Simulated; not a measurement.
# Geometry relaxation, with input and output: MgCu2Si2

System: MgCu2Si2 (5 atoms in the cell).
Method: DFT PBEsol, scalar-relativistic, plane waves, PAW, no spin polarisation.

The structure was made by swapping elements on the sites of another compound; it need not be a known phase. It belongs to a series of runs on one base structure; here: Ca -> Mg on all its sites, cell and atoms relaxed. Figures and captions count atoms from 1; the log counts them from 0 in places.

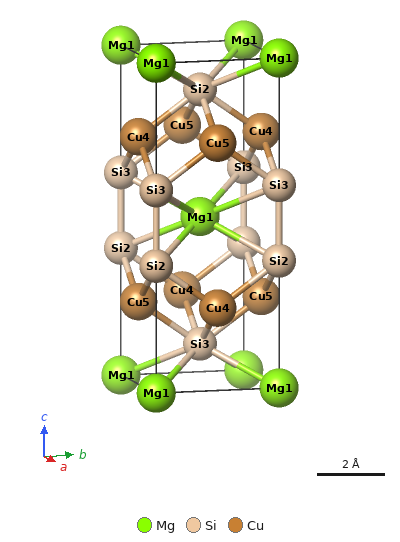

Figure 1. The starting structure (ball-and-stick view of the cell 2 times as large as that of the calculation, set on its symmetry axes, seen slightly off an axis; atoms are numbered from 1 in the order of the input). An atom can appear more than once, as a periodic image.

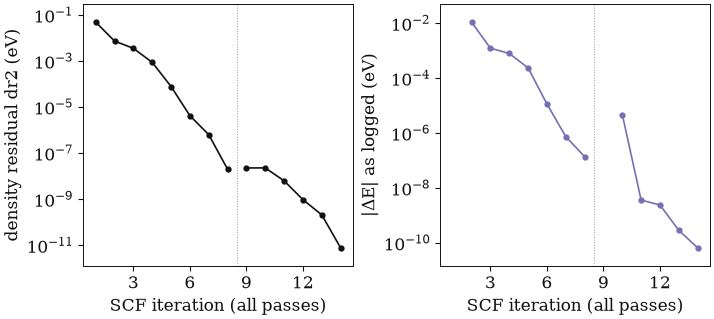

Figure 2. Convergence of the self-consistent field: density residual dr2 and size of the energy change against the SCF iteration. The dotted lines part the SCF passes of the relaxation: geometry steps, rejected trials and re-solves on a re-selected basis. The passes take 8 and 6 iterations.

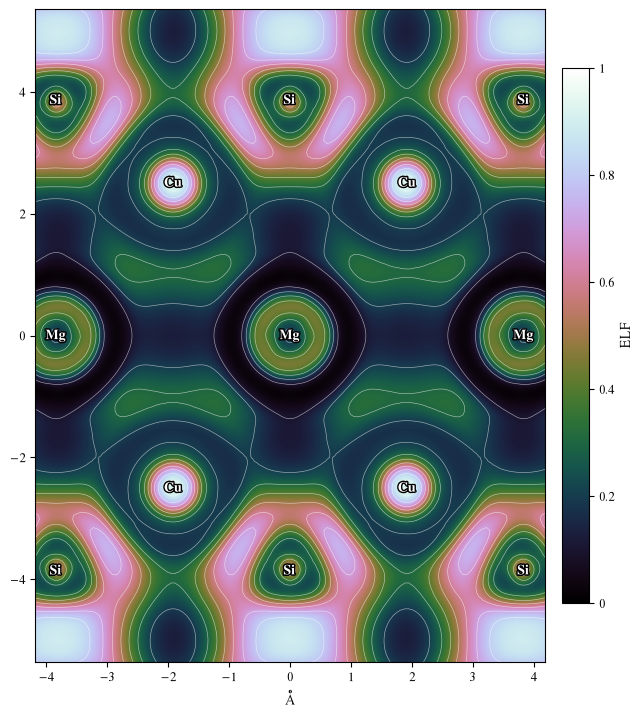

Figure 3. Electron localisation function on the (010) plane of the conventional cell. Cu–Si (2.35 Å): the ELF is about 0.50 at the midpoint. The strong features right at Cu lie inside the PAW spheres (semicore, d or f shells) and say nothing about bonding. Core electrons are frozen (PAW), so the fields are smoothed inside the atomic spheres.

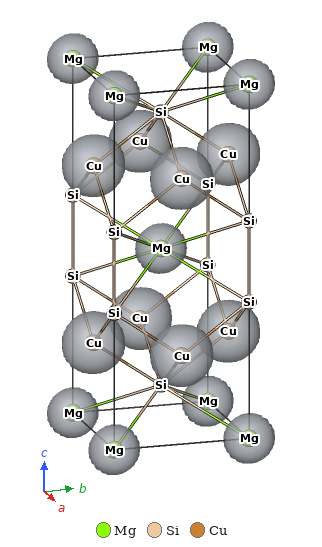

Figure 4. Isosurface of the valence electron density at 0.8 e/Å³ (grey), seen slightly off an axis. Sticks mark near contacts. The outline is the cell set on symmetry axes. At this value the density breaks into separate islands; it holds about 70 % of the electrons treated as valence (semicore included). It is pinched off along the Si–Si (2.29 Å), Cu–Si (2.35 Å) and Mg–Si (2.95 Å) contacts. On the grid the lowest density along these lines, outside the cores, is 0.53 e/Å³ (Si–Si, 2.29 Å), 0.43 e/Å³ (Cu–Si, 2.35 Å) and 0.12 e/Å³ (Mg–Si, 2.95 Å).

The input that produced these results follows, with the program's output.

### Input
```yaml
crystal:
  lattice:
    - [-1.9190978847, 1.9190978847, 5.0070819911]
    - [1.9190978847, -1.9190978847, 5.0070819911]
    - [1.9190978847, 1.9190978847, -5.0070819911]
  atoms:
    - { symbol: Mg, position: [0.0, 0.0, 0.0] }
    - { symbol: Si, position: [0.3855588551, 0.3855588551, 0.0] }
    - { symbol: Si, position: [0.6144411449, 0.6144411449, 0.0] }
    - { symbol: Cu, position: [0.75, 0.25, 0.5] }
    - { symbol: Cu, position: [0.25, 0.75, 0.5] }
basis:
  ecutwfc: 420
kpoints:
  mp_grid: { grid: [14, 14, 14] }
hamiltonian:
  xc: pbesol
scf:
  occupations: { method: gaussian, width: 0.1 }
output:
  forces: true
  stress: true
  eigenvalues: true
  write_density: true
  write_potential: true
  elf: true
  volumetric_format: npy
relax:
  adjacent_minimum: "off"
  f_tol: 0.01
  max_steps: 60
  cell: { stress_tol: 0.1 }
```

Command:
```bash
dft run input.yaml --threads 1 --pin off --max-ram 2560MiB --backend cpu --events-out ev --progress --plain --runs-dir out
```

### What the program printed
```
Engine: dft, aarch64-unknown-linux-gnu
Pseudopotentials: kind: paw
Pseudopotential: Mg, paw, valence charge 10, recommended cutoff 420 eV (normal), Mg.paw
Pseudopotential: Si, paw, valence charge 4, recommended cutoff 420 eV (normal), Si.paw
Pseudopotential: Cu, paw, valence charge 19, recommended cutoff 420 eV (normal), Cu.paw
Functional definition: PBEsol
  exchange = pbesol_x
  correlation = pbesol_c
Crystal: 5 atoms, lattice volume = 73.763 Å³
Basis set: ecut = 420 eV, 1437 PW (Γ), exchange–correlation on 80×80×80 points (8 copies of the dense FFT grid, shifted against one another)
Bands: 34, of which v1, the nominal top of the filled ones, is band 28 counted from 1 (27 counted from 0)
Symmetry: 16 space group operations
Space group: I4/mmm (ITA 139), of the structure as read, at distance tolerance 4.2e-5 Å
k-points: 244 of 2744
Non-local potential: Mg, projectors of the file, l = 0: 3, l = 1: 2, l = 2: 1
Non-local potential: Si, projectors of the file, l = 0: 2, l = 1: 2, l = 2: 2
Non-local potential: Cu, projectors of the file, l = 0: 3, l = 1: 2, l = 2: 3, l = 3: 1
PAW form: soft (Blöchl's): semilocal exchange-correlation on the pseudo side does not see the compensation charge
PAW frozen core: Mg, regenerated for the run's functional, and the local potential with it (the file was generated under x = pbe(κ = 0.804, μ = 0.2195149727645171), c = pbe(β = 0.06672455060314922))
PAW frozen core: Si, regenerated for the run's functional, and the local potential with it (the file was generated under x = pbe(κ = 0.804, μ = 0.2195149727645171), c = pbe(β = 0.06672455060314922))
PAW frozen core: Cu, regenerated for the run's functional, and the local potential with it (the file was generated under x = pbe(κ = 0.804, μ = 0.2195149727645171), c = pbe(β = 0.06672455060314922))
PAW one-centre angular grid: Mg, 110 points (default); XC on 64 Gauss nodes
PAW one-centre angular grid: Si, 110 points (default); XC on 64 Gauss nodes
PAW one-centre angular grid: Cu, 590 points (default); XC on 64 Gauss nodes
Initial density: superposition of atomic densities (neutral atoms: chi_scale 0, normalization atom), corrected by the library's trained network
Initial wavefunctions: pseudopotential atomic-orbital guess
Functional: x = pbesol(κ = 0.804, μ = 0.12345679012345678), c = pbesol(β = 0.046)
SCF iter   1: F=—  HF=-16333.196878 eV  |F-HF|=—  |Δ(HF+E_count)|=         —  Δρ=1.09e-2  dr2=4.87e-2  ethr=1.77e-3  ⟨swp⟩=5.9  Hψ=33266  notcnv=0  defer=4
preconditioner: auto → Kerker (q_TF=auto, 2.606 Å⁻¹)  [metal: Δε(μ)=0.012 eV  Ē_g=7.807 eV  σ=0.100 eV  W_gap=0.06  n_scr=24 (ndim 8)  ℏωp=24.5 eV  f_vac=0.000  D(μ)=1.65/eV (n_scr^D=10)]
SCF iter   2: F=—  HF=-16333.185933 eV  |F-HF|=—  |Δ(HF+E_count)|=   1.09e-2  Δρ=1.75e-3  dr2=7.33e-3  ethr=8.69e-5  ⟨swp⟩=2.0  Hψ=14644  notcnv=0  defer=211
SCF iter   3: F=—  HF=-16333.184711 eV  |F-HF|=—  |Δ(HF+E_count)|=   1.22e-3  Δρ=1.51e-3  dr2=3.53e-3  ethr=1.31e-5  ⟨swp⟩=1.1  Hψ=8066  notcnv=0  defer=211
SCF iter   4: F=—  HF=-16333.183925 eV  |F-HF|=—  |Δ(HF+E_count)|=   7.86e-4  Δρ=5.79e-4  dr2=8.71e-4  ethr=6.31e-6  ⟨swp⟩=1.6  Hψ=8283  notcnv=0  defer=211
SCF iter   5: F=—  HF=-16333.183690 eV  |F-HF|=—  |Δ(HF+E_count)|=   2.34e-4  Δρ=1.76e-4  dr2=7.78e-5  ethr=1.56e-6  ⟨swp⟩=2.2  Hψ=12588  notcnv=0  defer=211
SCF iter   6: F=—  HF=-16333.183679 eV  |F-HF|=—  |Δ(HF+E_count)|=   1.14e-5  Δρ=5.84e-5  dr2=4.20e-6  ethr=1.39e-7  ⟨swp⟩=2.0  Hψ=10028  notcnv=0  defer=211
SCF iter   7: F=—  HF=-16333.183678 eV  |F-HF|=—  |Δ(HF+E_count)|=   7.36e-7  Δρ=2.41e-5  dr2=6.30e-7  ethr=7.51e-9  ⟨swp⟩=2.3  Hψ=12273  notcnv=0  defer=211
SCF iter   8: F=-16333.183678 eV  HF=-16333.183678 eV  |F-HF|=3.78e-8  |Δ(HF+E_count)|=   1.37e-7  Δρ=3.81e-6  dr2=1.99e-8  ethr=1.79e-10  ⟨swp⟩=12.5  Hψ=60284  notcnv=0
SCF 1 converged in 8 iterations: F = -16333.183678 eV  dr2 = 1.99e-8
  greatest PAW one-centre occupation: 1.000 electrons in one spin orbital (limit 2), on the Cu atom at site 4 (counted from 0), in its partial waves of l = 0
relax step   1: F+E_penalty+E_count = -16333.18367821 eV  Δ(F+E_penalty+E_count) = +0.000e0 eV  max|allowed force component| = 4.761e-3 eV/Å  Δτ_max = 0.0000 Å  P = +0.049 GPa  Ω = 73.763 Å³  (8 SCF iters, dr2 threshold 1.00e-7 eV, accepted)
Initial density: handed on by an earlier stage of this run
Initial wavefunctions: pseudopotential atomic-orbital guess (no wavefunctions were taken with the density)
iter 1 solved again at ethr=4.31e-7 eV; its pass at ethr=3.10e-3 eV (dr2=2.41e-4 eV) is discarded
SCF iter   1: F=—  HF=-16333.183683 eV  |F-HF|=—  |Δ(HF+E_count)|=         —  Δρ=3.92e-6  dr2=2.26e-8  ethr=4.31e-7  ⟨swp⟩=3.0  Hψ=51991  notcnv=0
eigensolver tolerance schedule: the retry pair's looser diagonalisation over-reported the residual by 10697.69 of it (diagonalisation noise at an unbounded share of the residual, at the tolerance the schedule requests for it); recorded, not acted on — ethr = c·dr2/N_el stays at c = 1.0e-1
preconditioner: auto → Kerker (q_TF=auto, 2.606 Å⁻¹)  [metal: Δε(μ)=0.015 eV  Ē_g=7.835 eV  σ=0.100 eV  W_gap=0.08  n_scr=24 (ndim 8)  ℏωp=24.5 eV  f_vac=0.000  D(μ)=1.69/eV (n_scr^D=10)]
SCF iter   2: F=—  HF=-16333.183678 eV  |F-HF|=—  |Δ(HF+E_count)|=   4.69e-6  Δρ=5.53e-6  dr2=2.27e-8  ethr=4.03e-11  ⟨swp⟩=3.0  Hψ=17969  notcnv=0
SCF iter   3: F=—  HF=-16333.183678 eV  |F-HF|=—  |Δ(HF+E_count)|=   3.61e-9  Δρ=1.97e-6  dr2=6.25e-9  ethr=4.03e-11  ⟨swp⟩=1.0  Hψ=8296  notcnv=0
SCF iter   4: F=—  HF=-16333.183678 eV  |F-HF|=—  |Δ(HF+E_count)|=   2.37e-9  Δρ=6.79e-7  dr2=9.51e-10  ethr=1.12e-11  ⟨swp⟩=2.0  Hψ=11475  notcnv=0
SCF iter   5: F=—  HF=-16333.183678 eV  |F-HF|=—  |Δ(HF+E_count)|=  2.84e-10  Δρ=5.95e-7  dr2=2.07e-10  ethr=1.70e-12  ⟨swp⟩=2.3  Hψ=13249  notcnv=0
SCF iter   6: F=-16333.183678 eV  HF=-16333.183678 eV  |F-HF|=1.46e-11  |Δ(HF+E_count)|=  6.55e-11  Δρ=7.24e-8  dr2=7.68e-12  ethr=1.00e-12  ⟨swp⟩=5.9  Hψ=36232  notcnv=0
SCF 2 converged in 6 iterations: F = -16333.183678 eV  dr2 = 7.68e-12
relax step   2: F+E_penalty+E_count = -16333.18367823 eV  Δ(F+E_penalty+E_count) = -2.393e-8 eV  max|allowed force component| = 4.777e-3 eV/Å  Δτ_max = 0.0000 Å  P = +0.049 GPa  Ω = 73.763 Å³  stress off target by 7.49e-2 GPa  SCF on the basis re-selected at this cell (its energy is not comparable with the rows above)  (6 SCF iters)
basis re-selected at this cell: Δ(F+E_penalty+E_count) = -2.393e-8 eV, ΔP = +0.000 GPa vs the last step (what re-selecting the basis moved, of the pressure what is left beyond the Pulay correction that the steps carried, after the strain that the cell walked since its last selection, with what the two solves' SCF thresholds leave and, on support functions, any second-order correction that the steps lacked; it is no measure of the basis error at this ecutwfc). This SCF's stress stands 7.49e-2 GPa from its target on what of the cell is left free (relax.cell.stress_tol is 1.00e-1 GPa) and its largest allowed force component is 4.78e-3 eV/Å (relax.f_tol is 1.00e-2 eV/Å): within both
SCF converged after 6 iterations
Free energy (F): -16333.183678 eV
Harris-Foulkes:  -16333.183678 eV  (|F-HF|=1.46e-11)
Internal energy: -16333.175227 eV  (E = F + TS)
E sigma→0 (E₀):  -16333.179453 eV
Entropy (-TS):   -0.008451 eV (-1.690 meV/atom)
Fermi energy:    11.202384 eV
--- Per-component energies (eV) ---
  E_band       = -1219.757653
  E_kinetic    = 760.113398
  E_local      = -12770.333226  (includes V_loc(G=0)·N_el)
  E_nonlocal   = 924.120024
  E_hartree    = 5576.643275
  E_xc         = -319.477185
  E_vxc        = -366.093556  (∫ρ·V_xc dr)
  E_paw        = -4526.309550  (= ΣΔE_a)
  E_vpaw       = -920.851431  (= ΣTr[D̂ρ^β])
  E_aug_tail   = 0.000623  (compensation charges beyond the density's cutoff)
  E_ewald      = -5978.466973
  E_core_change = 0.534388  (= ΣΔE_core)
  E_smearing   = -0.008451  (= −TS)
  E_closure    = 0.000000  (closes the sum)
  Σ components = -16333.183678   (vs F -16333.183678, Δ=0.00e0)
--- Forces (eV/Å), atoms counted from 1 ---
  atom   1  Mg    -0.00000000     0.00000000     0.00000000
  atom   2  Si     0.00000000     0.00000000     0.00477713
  atom   3  Si     0.00000000    -0.00000000    -0.00477713
  atom   4  Cu    -0.00000000     0.00000000     0.00000000
  atom   5  Cu     0.00000000     0.00000000     0.00000000
  max |Σ_I F_I| component: 1.04e-17 eV/Å
--- Stress (GPa, compression-positive) ---
        0.036196      -0.000000       0.000000
       -0.000000       0.036196       0.000000
        0.000000       0.000000       0.074911
  P = ⅓ Tr σ = 0.0491 GPa (0.491 kbar)
--- Band table (eV; the first three rows and the last of 244) ---
  k-point 0: bands = ["-101.9629", "-101.9592", "-64.9024", "-59.4989", "-59.4942", "-59.4779", "-59.4779", "-59.4523", "-59.4523", "-31.8436", "-31.8436", "-31.8413", "-0.4288", "3.9856", "4.8837", "6.5359", "6.5359", "6.7202", "6.8332", "7.6698", "7.6698", "7.7760", "8.0525", "8.1449", "8.6004", "10.4664", "10.4664", "11.5831", "11.5831", "12.9915", "13.3396", "14.5274", "14.5441", "19.3538"]
  k-point 1: bands = ["-101.9629", "-101.9592", "-64.9023", "-59.4988", "-59.4943", "-59.4780", "-59.4765", "-59.4537", "-59.4522", "-31.8437", "-31.8437", "-31.8413", "-0.3404", "4.0003", "4.9577", "6.4558", "6.5564", "6.7553", "6.8530", "7.6451", "7.7175", "7.7664", "8.0349", "8.1149", "8.4606", "10.2094", "10.2544", "11.0149", "11.1530", "13.6552", "14.0733", "14.9381", "15.0644", "17.9413"]
  k-point 2: bands = ["-101.9626", "-101.9595", "-64.9023", "-59.4985", "-59.4946", "-59.4784", "-59.4727", "-59.4576", "-59.4519", "-31.8439", "-31.8439", "-31.8412", "-0.0801", "4.0394", "5.1642", "6.2593", "6.6134", "6.8345", "6.8996", "7.5140", "7.7430", "7.8801", "7.9768", "8.0336", "8.1081", "9.6458", "9.9250", "10.1487", "10.6048", "14.7651", "15.4276", "15.8564", "16.2009", "16.3546"]
  k-point 243: bands = ["-101.9629", "-101.9592", "-64.9024", "-59.4989", "-59.4942", "-59.4779", "-59.4779", "-59.4523", "-59.4523", "-31.8436", "-31.8436", "-31.8413", "0.8653", "1.0108", "5.6823", "6.7223", "6.7223", "6.7254", "6.9403", "7.5770", "7.5770", "7.6521", "8.1466", "8.6004", "9.2914", "9.2914", "10.7428", "12.8713", "12.9201", "14.3574", "14.9399", "14.9399", "15.5535", "15.5535"]
--- Relaxed structure (1 steps of the walk, 1 accepted, 1 SCFs on fresh bases) ---
  F+E_penalty+E_count = -16333.18367823 eV   max|allowed force component| = 4.777e-3 eV/Å   (the final SCF, on the basis selected at the relaxed cell)
  cell:  # Å, volume = 73.7631 Å³
    - [-1.9190978847, 1.9190978847, 5.0070819911]
    - [1.9190978847, -1.9190978847, 5.0070819911]
    - [1.9190978847, 1.9190978847, -5.0070819911]
  atoms:
    - { symbol: Mg, position: [0.0, 0.0, 0.0] }
    - { symbol: Si, position: [0.3855588551, 0.3855588551, 0.0] }
    - { symbol: Si, position: [0.6144411449, 0.6144411449, 0.0] }
    - { symbol: Cu, position: [0.75, 0.25000000000000006, 0.5] }
    - { symbol: Cu, position: [0.25000000000000006, 0.75, 0.5] }
```

### Trajectory as extended XYZ (Å, eV, eV/Å), 2 frames, from step=1 to step=2
```
5
Lattice="-1.9191 1.9191 5.0071 1.9191 -1.9191 5.0071 1.9191 1.9191 -5.0071" Properties=species:S:1:pos:R:3:forces:R:3 step=1 energy=-16333.18368 pressure_GPa=0.05
Mg    0.0000    0.0000    0.0000    0.0000   0.0000   0.0000
Si    0.0000    0.0000    3.8611    0.0000   0.0000   0.0048
Si    0.0000    0.0000    6.1531    0.0000   0.0000  -0.0048
Cu    0.0000    1.9191    2.5035    0.0000   0.0000   0.0000
Cu    1.9191    0.0000    2.5035    0.0000   0.0000   0.0000
5
Lattice="-1.9191 1.9191 5.0071 1.9191 -1.9191 5.0071 1.9191 1.9191 -5.0071" Properties=species:S:1:pos:R:3:forces:R:3 step=2 energy=-16333.18368 pressure_GPa=0.05
Mg    0.0000    0.0000    0.0000    0.0000   0.0000   0.0000
Si    0.0000    0.0000    3.8611    0.0000   0.0000   0.0048
Si    0.0000    0.0000    6.1531    0.0000   0.0000  -0.0048
Cu    0.0000    1.9191    2.5035    0.0000   0.0000   0.0000
Cu    1.9191    0.0000    2.5035    0.0000   0.0000   0.0000
```

### Key numbers

- outcome: converged
- space group (tolerance 0.01 Å): I4/mmm (139)
- electrons treated: 56
- free energy: −16333.1837 eV
- Fermi energy: 11.202 eV
- gap on the k-point mesh: none (metallic)
- pressure: 0.05 GPa
- final volume: 73.76 Å³
- largest force (length of the vector) at the end: 0.005 eV/Å
- final cell: a = 5.695 Å, b = 5.695 Å, c = 5.695 Å, α = 140.62°, β = 140.62°, γ = 56.92°
- hardware: 1 thread of Arm Neoverse V1, 24 GiB of memory available, shared host
- wall time: 1.7 min
- peak memory: 0.72 GiB
